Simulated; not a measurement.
# C3H6FN: single points with varied inputs

Aim: run C3H6FN under a spread of inputs, and see what each costs and gives.

Computed with an electronic-structure code, Gaussian basis. Level: the settings change from run to run.

### Step 1. The relaxed structure

The structure was relaxed beforehand with PBE0-D4 in a triple-zeta def2 set.

11 atoms, charge 0, spin multiplicity 1.

Atoms are counted from 1 here; the program's logs count them from 0.

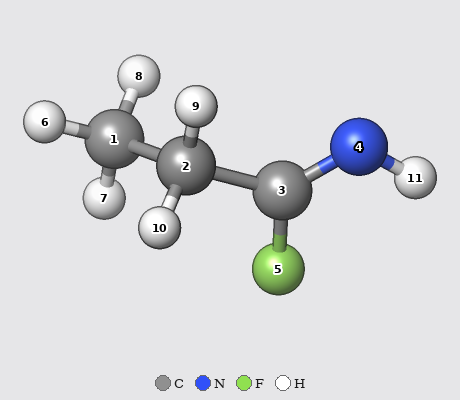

The structure; carbon grey, nitrogen blue, fluorine green, hydrogen white; atoms are numbered from 1 in the order of the file.

### Step 2. B3LYP/def2-mTZVPP

Set apart from the defaults: multiplicity 3, the search for lower states set to off.

in.yaml reads:

```yaml
crystal:
  periodic: [false, false, false]
  atoms:
    - {symbol: C, position_ang: [-0.462663, 0.647909, 1.170646]}
    - {symbol: C, position_ang: [-0.304649, 0.517850, -0.340253]}
    - {symbol: C, position_ang: [0.539929, -0.642382, -0.726925]}
    - {symbol: N, position_ang: [0.177195, -1.631404, -1.393419]}
    - {symbol: F, position_ang: [1.805654, -0.518788, -0.253745]}
    - {symbol: H, position_ang: [-1.080650, 1.514245, 1.411309]}
    - {symbol: H, position_ang: [0.504173, 0.774895, 1.659703]}
    - {symbol: H, position_ang: [-0.944298, -0.237925, 1.589551]}
    - {symbol: H, position_ang: [-1.270242, 0.391437, -0.829159]}
    - {symbol: H, position_ang: [0.162408, 1.422404, -0.743613]}
    - {symbol: H, position_ang: [0.938542, -2.295242, -1.523595]}
basis:
  gaussian: {orbitals: def2-mTZVPP}
magnetization: {spin_polarized: true, initial_magnetization: 2}
hamiltonian: {xc: {name: B3LYP}}
scf: {lower_state_search: off}
output: {forces: true}
```

The run is started by

```sh
$ dft run in.yaml --threads 4 --pin off --events-out ev --progress --plain --max-ram 10444MiB
```

Log:

```text
Functional definition: B3LYP
  name "B3LYP"
  cite "Stephens, Devlin, Chabalowski & Frisch, J. Phys. Chem. 98, 11623 (1994) doi:10.1021/j100096a001"
  cite "Becke, Phys. Rev. A 38, 3098 (1988) doi:10.1103/PhysRevA.38.3098"
  cite "Lee, Yang & Parr, Phys. Rev. B 37, 785 (1988) doi:10.1103/PhysRevB.37.785"
  cite "Vosko, Wilk & Nusair, Can. J. Phys. 58, 1200 (1980) doi:10.1139/p80-159"
  parameter a0 = 0.2
  parameter ax = 0.72
  parameter ac = 0.81
  exchange = (1 - a0 - ax)*slater_x + ax*b88_x + a0*exact_x
  correlation = (1 - ac)*vwn_rpa_c + ac*lyp_c
these checks for a lower state are left out or cut short: stability, starts, cluster_reference, orbital_swaps, neighbouring_geometries, increment
1206 factors; their error is unknown
mean field evaluation 1: about -7402.9741 eV, gradient 4.7e1 eV
mean field evaluation 2: about -7396.9245 eV, gradient 5.8e1 eV
mean field evaluation 4: about -7412.8313 eV, gradient 5.8e0 eV
mean field evaluation 8: about -7412.9659 eV, gradient 3.6e-1 eV
mean field evaluation 16: about -7413.0254 eV, gradient 2.1e-2 eV
mean field -7413.02255717 eV, -272.4235542487 hartree, gradient 1.5e-6 eV, S^2 2.006690; 0 other end points of the search recorded, 0 dependent functions left out
the calculation of the forces begins
reference -7413.02278593 eV, -272.4235626555 hartree; 21, 19 occupied and 114, 116 virtual orbitals, 1206 factors
Total energy: -7413.02278593 eV, -272.4235626555 hartree
Atom 0 at    -0.462663     0.647909     1.170646 Å, force    -0.239964     0.255343     0.474745 eV/Å
Atom 1 at    -0.304649     0.517850    -0.340253 Å, force     0.404840    -0.703177    -0.567858 eV/Å
Atom 2 at     0.539929    -0.642382    -0.726925 Å, force     1.814587    11.188197     6.796427 eV/Å
Atom 3 at     0.177195    -1.631404    -1.393419 Å, force    -2.901699   -10.458925    -6.705830 eV/Å
Atom 4 at     1.805654    -0.518788    -0.253745 Å, force     1.209073    -0.544299     0.055407 eV/Å
Atom 5 at    -1.080650     1.514245     1.411309 Å, force    -0.042947     0.087848     0.091634 eV/Å
Atom 6 at     0.504173     0.774895     1.659703 Å, force     0.016888    -0.011736    -0.026634 eV/Å
Atom 7 at    -0.944298    -0.237925     1.589551 Å, force    -0.003785    -0.012336     0.007637 eV/Å
Atom 8 at    -1.270242     0.391437    -0.829159 Å, force    -0.093030     0.086196     0.016439 eV/Å
Atom 9 at     0.162408     1.422404    -0.743613 Å, force    -0.098696     0.374976     0.065497 eV/Å
Atom 10 at     0.938542    -2.295242    -1.523595 Å, force    -0.065267    -0.262086    -0.207462 eV/Å
Dipole moment:     0.009004    -0.001294     0.008272 e Å
Checks for a lower state left out: stability, starts, cluster_reference, orbital_swaps, neighbouring_geometries, increment
```

It took 2.5 s on 4 threads of Arm Neoverse V1, shared host.

Largest force 13.216 eV/Å, dipole 0.06 D, ⟨S²⟩ 2.007.

### Step 3. rPW86-PBE/def2-TZVP

Set apart from the defaults: rVV10 dispersion, the search for lower states set to off.

in.yaml: that of step 2 with these lines changed.

```diff
@@ -15,5 +15,4 @@
 basis:
-  gaussian: {orbitals: def2-mTZVPP}
-magnetization: {spin_polarized: true, initial_magnetization: 2}
-hamiltonian: {xc: {name: B3LYP}}
+  gaussian: {orbitals: def2-TZVP}
+hamiltonian: {xc: {name: rPW86-PBE}, dispersion: rvv10}
 scf: {lower_state_search: off}
```

Same command.

Log:

```text
Functional definition: rPW86-PBE+rVV10
  name "rPW86-PBE+rVV10"
  cite "Murray, Lee & Langreth, J. Chem. Theory Comput. 5, 2754 (2009) doi:10.1021/ct900365q"
  cite "Perdew, Burke & Ernzerhof, Phys. Rev. Lett. 77, 3865 (1996) doi:10.1103/PhysRevLett.77.3865"
  cite "Vydrov & Van Voorhis, J. Chem. Phys. 133, 244103 (2010) doi:10.1063/1.3521275"
  cite "Sabatini, Gorni & de Gironcoli, Phys. Rev. B 87, 041108(R) (2013) doi:10.1103/PhysRevB.87.041108"
  parent "pbe"
  exchange = rpw86_x
  correlation = pbe_c + rvv10(6.3, 0.0093)
these checks for a lower state are left out or cut short: stability, starts, cluster_reference, orbital_swaps, neighbouring_geometries, increment
1115 factors; their error is unknown
mean field evaluation 1: about -7413.3669 eV, gradient 8.8e1 eV
mean field evaluation 2: about -7381.5250 eV, gradient 1.4e2 eV
mean field evaluation 4: about -7429.1986 eV, gradient 1.4e1 eV
mean field evaluation 8: about -7429.6100 eV, gradient 2.7e-1 eV
mean field evaluation 16: about -7429.5711 eV, gradient 5.0e-4 eV
mean field -7429.57110612 eV, -273.0317022057 hartree, gradient 2.9e-6 eV, S^2 0.000000; 0 other end points of the search recorded, 0 dependent functions left out
the calculation of the forces begins
reference -7429.57120773 eV, -273.0317059400 hartree; 20, 20 occupied and 171, 171 virtual orbitals, 1115 factors
Total energy: -7429.57120773 eV, -273.0317059400 hartree
Atom 0 at    -0.462663     0.647909     1.170646 Å, force    -0.039317     0.047641     0.182084 eV/Å
Atom 1 at    -0.304649     0.517850    -0.340253 Å, force    -0.066223     0.077851    -0.134211 eV/Å
Atom 2 at     0.539929    -0.642382    -0.726925 Å, force    -0.624976     0.362182    -0.030213 eV/Å
Atom 3 at     0.177195    -1.631404    -1.393419 Å, force    -0.501953    -0.558711    -0.466518 eV/Å
Atom 4 at     1.805654    -0.518788    -0.253745 Å, force     1.150761     0.147335     0.452918 eV/Å
Atom 5 at    -1.080650     1.514245     1.411309 Å, force    -0.087662     0.121199     0.051993 eV/Å
Atom 6 at     0.504173     0.774895     1.659703 Å, force     0.136064     0.019022     0.077902 eV/Å
Atom 7 at    -0.944298    -0.237925     1.589551 Å, force    -0.069707    -0.125462     0.068453 eV/Å
Atom 8 at    -1.270242     0.391437    -0.829159 Å, force    -0.155243     0.004967    -0.071105 eV/Å
Atom 9 at     0.162408     1.422404    -0.743613 Å, force     0.053372     0.154257    -0.058508 eV/Å
Atom 10 at     0.938542    -2.295242    -1.523595 Å, force     0.204884    -0.250282    -0.072795 eV/Å
Dipole moment:     0.001328     0.213730     0.148212 e Å
Checks for a lower state left out: stability, starts, cluster_reference, orbital_swaps, neighbouring_geometries, increment
```

Wall time 4.1 s (4 threads of Arm Neoverse V1, shared host).

Largest force 1.245 eV/Å, dipole 1.25 D.

### Step 4. B3LYP/def2-TZVPP

Options: a grid of angular degree 23.

in.yaml: that of step 3 with these lines changed.

```diff
@@ -15,5 +15,4 @@
 basis:
-  gaussian: {orbitals: def2-TZVP}
-hamiltonian: {xc: {name: rPW86-PBE}, dispersion: rvv10}
-scf: {lower_state_search: off}
+  gaussian: {orbitals: def2-TZVPP, final_grid: {core_spheres: 8, valence_spheres: 7, degree: 23}}
+hamiltonian: {xc: {name: B3LYP}}
 output: {forces: true}
```

The command is unchanged.

Log:

```text
Functional definition: B3LYP
  name "B3LYP"
  cite "Stephens, Devlin, Chabalowski & Frisch, J. Phys. Chem. 98, 11623 (1994) doi:10.1021/j100096a001"
  cite "Becke, Phys. Rev. A 38, 3098 (1988) doi:10.1103/PhysRevA.38.3098"
  cite "Lee, Yang & Parr, Phys. Rev. B 37, 785 (1988) doi:10.1103/PhysRevB.37.785"
  cite "Vosko, Wilk & Nusair, Can. J. Phys. 58, 1200 (1980) doi:10.1139/p80-159"
  parameter a0 = 0.2
  parameter ax = 0.72
  parameter ac = 0.81
  exchange = (1 - a0 - ax)*slater_x + ax*b88_x + a0*exact_x
  correlation = (1 - ac)*vwn_rpa_c + ac*lyp_c
1205 factors; their error is unknown
mean field evaluation 1: about -7407.7276 eV, gradient 7.4e1 eV
mean field evaluation 2: about -7397.9442 eV, gradient 9.6e1 eV
mean field evaluation 4: about -7418.9001 eV, gradient 6.2e0 eV
mean field evaluation 8: about -7418.9750 eV, gradient 1.5e-1 eV
mean field evaluation 16: about -7418.9708 eV, gradient 5.1e-4 eV
mean field -7418.97081686 eV, -272.6421487605 hartree, gradient 4.1e-5 eV, S^2 0.000000; 0 other end points of the search recorded, 0 dependent functions left out
the calculation of the forces begins
reference -7418.97104452 eV, -272.6421571269 hartree; 20, 20 occupied and 219, 219 virtual orbitals, 1205 factors
Total energy: -7418.97104452 eV, -272.6421571269 hartree
Atom 0 at    -0.462663     0.647909     1.170646 Å, force    -0.042388     0.050209     0.257483 eV/Å
Atom 1 at    -0.304649     0.517850    -0.340253 Å, force    -0.096505     0.147351    -0.194000 eV/Å
Atom 2 at     0.539929    -0.642382    -0.726925 Å, force    -0.285368    -0.013993    -0.126530 eV/Å
Atom 3 at     0.177195    -1.631404    -1.393419 Å, force     0.012483    -0.173234    -0.092664 eV/Å
Atom 4 at     1.805654    -0.518788    -0.253745 Å, force     0.436531     0.025584     0.144893 eV/Å
Atom 5 at    -1.080650     1.514245     1.411309 Å, force     0.024473    -0.039401     0.005302 eV/Å
Atom 6 at     0.504173     0.774895     1.659703 Å, force    -0.057747    -0.001240    -0.009922 eV/Å
Atom 7 at    -0.944298    -0.237925     1.589551 Å, force     0.017915     0.045378    -0.005181 eV/Å
Atom 8 at    -1.270242     0.391437    -0.829159 Å, force     0.045193     0.028764     0.031027 eV/Å
Atom 9 at     0.162408     1.422404    -0.743613 Å, force    -0.033637    -0.035800     0.016384 eV/Å
Atom 10 at     0.938542    -2.295242    -1.523595 Å, force    -0.020951    -0.033618    -0.026791 eV/Å
Dipole moment:    -0.010995     0.219945     0.148906 e Å
```

Wall time 2.6 s (4 threads of Arm Neoverse V1, shared host); peak memory 0.57 GiB.

Largest force 0.461 eV/Å, dipole 1.28 D.

### Step 5. r2SCAN0/6-31++G**

Options: charge -1, multiplicity 2, atoms shaken by 0.15 Å.

in.yaml reads:

```yaml
crystal:
  periodic: [false, false, false]
  atoms:
    - {symbol: C, position_ang: [-0.383713, 0.771325, 1.151513]}
    - {symbol: C, position_ang: [-0.373634, 0.444714, -0.226866]}
    - {symbol: C, position_ang: [0.452829, -0.635968, -0.830860]}
    - {symbol: N, position_ang: [0.178729, -1.933169, -1.707145]}
    - {symbol: F, position_ang: [1.755913, -0.800150, -0.196924]}
    - {symbol: H, position_ang: [-1.195812, 1.244148, 1.536637]}
    - {symbol: H, position_ang: [0.404947, 0.932941, 1.612572]}
    - {symbol: H, position_ang: [-1.000798, -0.096421, 1.483661]}
    - {symbol: H, position_ang: [-1.109667, 0.352083, -0.833099]}
    - {symbol: H, position_ang: [0.210787, 1.309815, -0.712891]}
    - {symbol: H, position_ang: [0.825431, -2.264497, -1.412752]}
basis:
  gaussian: {orbitals: "6-31++G**"}
total_charge: -1
magnetization: {spin_polarized: true, initial_magnetization: 1}
hamiltonian: {xc: {name: r2SCAN0}}
output: {forces: true}
```

Launched as before.

Log:

```text
Functional definition: r2SCAN0
  name "r2SCAN0"
  cite "Bursch, Neugebauer, Ehlert & Grimme, J. Chem. Phys. 156, 134105 (2022) doi:10.1063/5.0086040"
  cite "Furness, Kaplan, Ning, Perdew & Sun, J. Phys. Chem. Lett. 11, 8208 (2020) doi:10.1021/acs.jpclett.0c02405"
  cite "Furness, Kaplan, Ning, Perdew & Sun, J. Phys. Chem. Lett. 11, 9248 (2020) doi:10.1021/acs.jpclett.0c03077"
  parent r2scan
  parameter a = 0.25
  parameter k0 = 0.174
  parameter k1 = 0.065
  parameter a1 = 4.9479
  exchange = (1 - a)*r2scan_x(k0 = k0, k1 = k1, a1 = a1) + a*exact_x
  correlation = r2scan_c
1172 factors; integrals over basis functions are off by at most 1.8e-3 eV
mean field evaluation 1: about -7391.6290 eV, gradient 5.1e1 eV
mean field evaluation 2: about -7302.7902 eV, gradient 9.6e1 eV
mean field evaluation 4: about -7401.9775 eV, gradient 1.5e1 eV
mean field evaluation 8: about -7403.4027 eV, gradient 7.3e-1 eV
mean field evaluation 16: about -7403.6915 eV, gradient 1.0e-1 eV
mean field evaluation 32: about -7403.6917 eV, gradient 8.9e-5 eV
mean field -7403.69171277 eV, -272.0806520419 hartree, gradient 1.8e-5 eV, S^2 0.765551; 5 other end points of the search recorded, 0 dependent functions left out
the calculation of the forces begins
reference -7403.69174303 eV, -272.0806531539 hartree; 21, 20 occupied and 110, 111 virtual orbitals, 1172 factors
Total energy: -7403.69174303 eV, -272.0806531539 hartree
Atom 0 at    -0.383713     0.771325     1.151513 Å, force    -8.601151    -5.264632    -1.638182 eV/Å
Atom 1 at    -0.373634     0.444714    -0.226866 Å, force     8.456023     1.907398    -2.401764 eV/Å
Atom 2 at     0.452829    -0.635968    -0.830860 Å, force     0.402864    -5.207061    -1.885514 eV/Å
Atom 3 at     0.178729    -1.933169    -1.707145 Å, force   -18.676014    15.079430    -4.789105 eV/Å
Atom 4 at     1.755913    -0.800150    -0.196924 Å, force    -1.013321     0.541481    -0.145805 eV/Å
Atom 5 at    -1.195812     1.244148     1.536637 Å, force    -2.140121     3.862855     0.299716 eV/Å
Atom 6 at     0.404947     0.932941     1.612572 Å, force     7.580529     1.168587     4.237835 eV/Å
Atom 7 at    -1.000798    -0.096421     1.483661 Å, force     1.692527    -1.158555     1.158505 eV/Å
Atom 8 at    -1.109667     0.352083    -0.833099 Å, force    -6.324879    -0.199309    -3.046107 eV/Å
Atom 9 at     0.210787     1.309815    -0.712891 Å, force    -0.753813     0.058820     0.183927 eV/Å
Atom 10 at     0.825431    -2.264497    -1.412752 Å, force    19.377356   -10.789013     8.026494 eV/Å
Dipole moment:     0.094319     0.583745     0.740455 e Å
```

Wall time 13 s (4 threads of Arm Neoverse V1, shared host).

Largest force 24.477 eV/Å, ⟨S²⟩ 0.766.

### Step 6. rPW86-PBE/cc-pVDZ

Set apart from the defaults: atoms shaken by 0.08 Å, relativity set to scalar.

in.yaml reads:

```yaml
crystal:
  periodic: [false, false, false]
  atoms:
    - {symbol: C, position_ang: [-0.481895, 0.543607, 1.152006]}
    - {symbol: C, position_ang: [-0.441251, 0.411161, -0.300064]}
    - {symbol: C, position_ang: [0.657148, -0.720409, -0.751997]}
    - {symbol: N, position_ang: [0.212203, -1.658222, -1.420911]}
    - {symbol: F, position_ang: [1.826944, -0.390593, -0.261684]}
    - {symbol: H, position_ang: [-1.039397, 1.667355, 1.435804]}
    - {symbol: H, position_ang: [0.470279, 0.820515, 1.710298]}
    - {symbol: H, position_ang: [-0.841803, -0.325170, 1.571723]}
    - {symbol: H, position_ang: [-1.177418, 0.439944, -0.656100]}
    - {symbol: H, position_ang: [0.089961, 1.377521, -0.607402]}
    - {symbol: H, position_ang: [0.895389, -2.336615, -1.607968]}
basis:
  gaussian: {orbitals: cc-pVDZ}
hamiltonian: {xc: {name: rPW86-PBE}, pseudopotentials: {relativity: scalar}}
```

The command is unchanged.

Log:

```text
Functional definition: rPW86-PBE
  name "rPW86-PBE"
  cite "Murray, Lee & Langreth, J. Chem. Theory Comput. 5, 2754 (2009) doi:10.1021/ct900365q"
  cite "Perdew, Burke & Ernzerhof, Phys. Rev. Lett. 77, 3865 (1996) doi:10.1103/PhysRevLett.77.3865"
  parent pbe
  exchange = rpw86_x
  correlation = pbe_c
1222 factors; their error is unknown
mean field evaluation 1: about -7415.6152 eV, gradient 8.1e1 eV
mean field evaluation 2: about -7375.2864 eV, gradient 1.5e2 eV
mean field evaluation 4: about -7430.3558 eV, gradient 1.4e1 eV
mean field evaluation 8: about -7430.7739 eV, gradient 2.2e-1 eV
mean field evaluation 16: about -7430.7212 eV, gradient 2.4e-4 eV
mean field -7430.72121395 eV, -273.0739678891 hartree, gradient 3.1e-5 eV, S^2 0.000000; 0 other end points of the search recorded, 0 dependent functions left out
reference -7430.72130257 eV, -273.0739711456 hartree; 20, 20 occupied and 80, 80 virtual orbitals, 1222 factors
Total energy: -7430.72130257 eV, -273.0739711456 hartree
Relativity: scalar
```

Run time: 2 s. Hardware: 4 threads of Arm Neoverse V1, shared host.

### Step 7. PBE0-DH/def2-TZVP

This run has atoms shaken by 0.15 Å.

in.yaml reads:

```yaml
crystal:
  periodic: [false, false, false]
  atoms:
    - {symbol: C, position_ang: [-0.493005, 0.394623, 1.065599]}
    - {symbol: C, position_ang: [-0.470673, 0.588931, -0.111423]}
    - {symbol: C, position_ang: [0.318815, -0.724727, -0.726161]}
    - {symbol: N, position_ang: [0.297015, -1.836606, -1.209258]}
    - {symbol: F, position_ang: [2.208110, -0.288521, -0.251933]}
    - {symbol: H, position_ang: [-1.146242, 1.406733, 1.558115]}
    - {symbol: H, position_ang: [0.680424, 0.962252, 1.358099]}
    - {symbol: H, position_ang: [-0.933171, -0.096696, 1.569911]}
    - {symbol: H, position_ang: [-1.088570, 0.397905, -0.902352]}
    - {symbol: H, position_ang: [0.102758, 1.523527, -0.487648]}
    - {symbol: H, position_ang: [1.229156, -2.193447, -1.388494]}
basis:
  gaussian: {orbitals: def2-TZVP}
hamiltonian: {xc: {name: PBE0-DH}}
output: {forces: true}
```

Same command.

Log:

```text
Functional definition: PBE0-DH
  name "PBE0-DH"
  cite "Brémond & Adamo, J. Chem. Phys. 135, 024106 (2011) doi:10.1063/1.3604569"
  cite "Perdew, Burke & Ernzerhof, Phys. Rev. Lett. 77, 3865 (1996) doi:10.1103/PhysRevLett.77.3865"
  parameter a = 1/2
  parameter c = 1/8
  exchange = (1 - a)*pbe_x + a*exact_x
  correlation = (1 - c)*pbe_c + c*(mp2_os + mp2_ss)
1296 factors; integrals over basis functions are off by at most 9.4e-4 eV
mean field evaluation 1: about -7387.6107 eV, gradient 6.8e1 eV
mean field evaluation 2: about -7387.7402 eV, gradient 6.8e1 eV
mean field evaluation 4: about -7396.1601 eV, gradient 1.6e1 eV
mean field evaluation 8: about -7396.6080 eV, gradient 1.1e0 eV
mean field evaluation 16: about -7396.6111 eV, gradient 1.1e-3 eV
mean field -7396.61113812 eV, -271.8204457228 hartree, gradient 1.9e-6 eV, S^2 0.000000; 0 other end points of the search recorded, 0 dependent functions left out
5 core orbitals not correlated: weight in the atoms' cores, before any rotation towards them, 1.000 or more for the frozen orbitals, at most 0.000 for the correlated occupied ones
reference -7396.61115603 eV, -271.8204463811 hartree; 15, 15 occupied and 171, 171 virtual orbitals, 1296 factors
second order -32.87416399 eV of doubles, -0.00000000 eV of singles
the calculation of the forces begins
Total energy: -7400.72042653 eV, -271.9714592866 hartree
Atom 0 at    -0.493005     0.394623     1.065599 Å, force     9.883700    17.155792    10.792970 eV/Å
Atom 1 at    -0.470673     0.588931    -0.111423 Å, force     4.966646     0.917842   -20.898248 eV/Å
Atom 2 at     0.318815    -0.724727    -0.726161 Å, force     3.741325     0.778181     0.452644 eV/Å
Atom 3 at     0.297015    -1.836606    -1.209258 Å, force    -0.434159     1.850362     0.399807 eV/Å
Atom 4 at     2.208110    -0.288521    -0.251933 Å, force    -2.632535    -0.464119    -0.640684 eV/Å
Atom 5 at    -1.146242     1.406733     1.558115 Å, force     1.611956    -1.930083    -1.282833 eV/Å
Atom 6 at     0.680424     0.962252     1.358099 Å, force    -3.369869    -3.050805     0.563753 eV/Å
Atom 7 at    -0.933171    -0.096696     1.569911 Å, force    -8.986184   -13.312437    11.222614 eV/Å
Atom 8 at    -1.088570     0.397905    -0.902352 Å, force    -4.082441     0.196569    -1.179184 eV/Å
Atom 9 at     0.102758     1.523527    -0.487648 Å, force    -0.750194    -1.853281     0.419819 eV/Å
Atom 10 at     1.229156    -2.193447    -1.388494 Å, force     0.051755    -0.288022     0.149341 eV/Å
Dipole moment:    -0.853396     0.144286    -0.021264 e Å
```

Wall time 9 s (4 threads of Arm Neoverse V1, shared host); peak memory 0.63 GiB.

Largest force 22.550 eV/Å, dipole 4.16 D.

(Continued in part 2 of 2.)
